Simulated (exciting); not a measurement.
# The Sn L₃ edge of SnO₂, electron and core hole interacting

Cassiterite (SnO₂) (space group P4₂/mnm, No. 136), with a = 4.738 Å and c = 3.187 Å. The absorbing Sn atom has six O at 2.05 Å as nearest neighbours. The all-electron program exciting solved the Bethe–Salpeter equation for the Sn L₃ edge on PBE bands, with 26 empty bands on 3 × 3 × 5 k-points and a Lorentzian half width of 1.38 eV. One curve leaves out the interaction between the excited electron and the core hole.

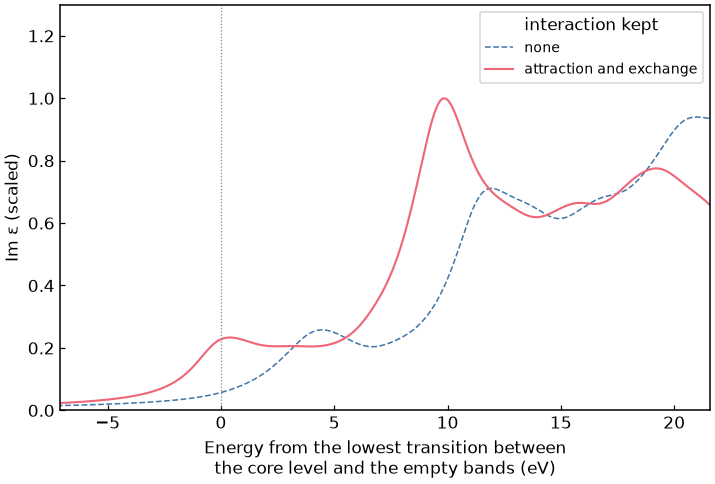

In the range drawn the curve without any interaction is highest at 21.0 eV, the one with the full interaction at 9.9 eV. Of the absorption drawn, the part below 3 eV rises from 5 to 10 %. The first bright line lies 0.2 eV below the plot's zero, too little on such a mesh to tell whether the core hole binds the electron. On 45 k-points such energies aren't converged. Leaving out the exchange part of the interaction changes the curve by at most 1 % of its height. Fine structure above the first lines is partly a ripple of the mesh. Absolute edge energies aren't given, since Kohn–Sham levels miss them by far.

Values given without a source come from calculations.

Measured cost of this study's runs, whether or not they are used above (exciting, PBE, LAPW, SnO2, 6 atoms, k-mesh 3×3×5), on shared hosts:

| run | empty bands | hardware | runs | wall time |
| --- | --- | --- | --- | --- |
| SCF | – | 2 MPI ranks of Arm Neoverse N1 | 2 | 2.7 min each |
| core-level BSE | 26 | 2 MPI ranks of Arm Neoverse N1 | 1 | 43 min |
| independent-particle core spectrum, from stored matrix elements | 26 | 2 threads of Arm Neoverse N1 | 1 | 3 s |
| core-level BSE without exchange, from stored matrix elements | 26 | 2 threads of Arm Neoverse N1 | 1 | 2.1 min |

Each time is that of one step. Some steps read the files of earlier runs, which need not all be listed here.
